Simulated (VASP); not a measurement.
# Electron bands of SnTe by r²SCAN, PBE and LDA

SnTe in the cubic space group Fm3̄m; a = 6.320 Å. The same cell and path were run with r²SCAN, PBE and LDA in VASP. Each set has its zero at its own valence-band top.

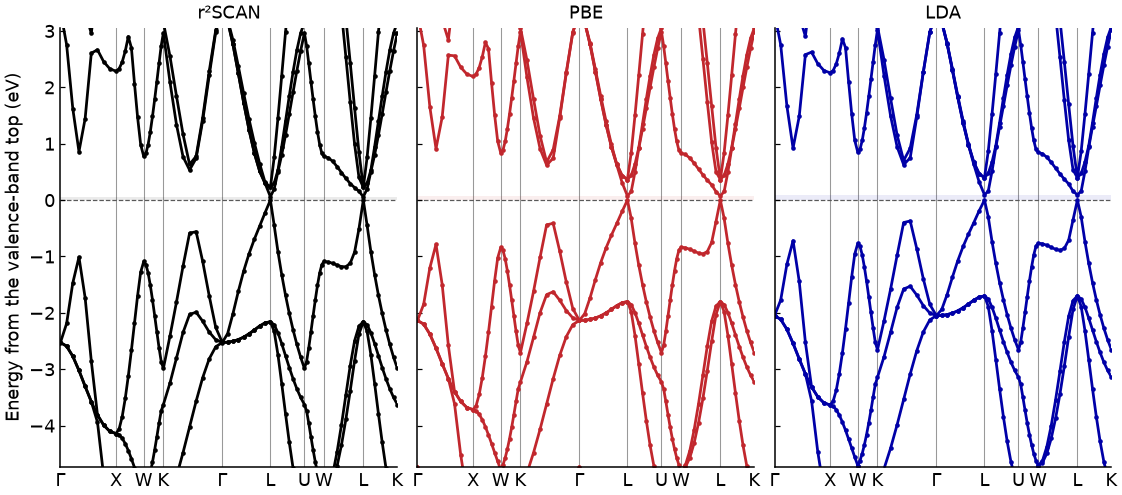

| functional | gap on the path (eV) | smallest vertical gap (eV) | valence top | conduction bottom |
| --- | --- | --- | --- | --- |
| r²SCAN | 0.06 | 0.06 | L | L |
| PBE | 0.07 | 0.07 | L | L |
| LDA | 0.09 | 0.09 | L | L |

LDA gives the widest gap on this path, 0.09 eV, and r²SCAN the narrowest, 0.06 eV: 0.03 eV apart. Both band edges stay at the same points. Spin–orbit coupling is left out; with Te and Sn in the crystal it would split and shift some of these bands, gaps included.

Values given without a source come from calculations.

Wall times of the underlying runs (VASP, SCF and bands, SnTe, 2 atoms, k-mesh 6×6×6, cutoff 350 eV), all on 4 MPI ranks of Intel Xeon 6975P-C (Granite Rapids), shared host:

| level | wall time |
| --- | --- |
| LDA | 7.4 s |
| PBE | 8 s |
| r2SCAN | 24 s |
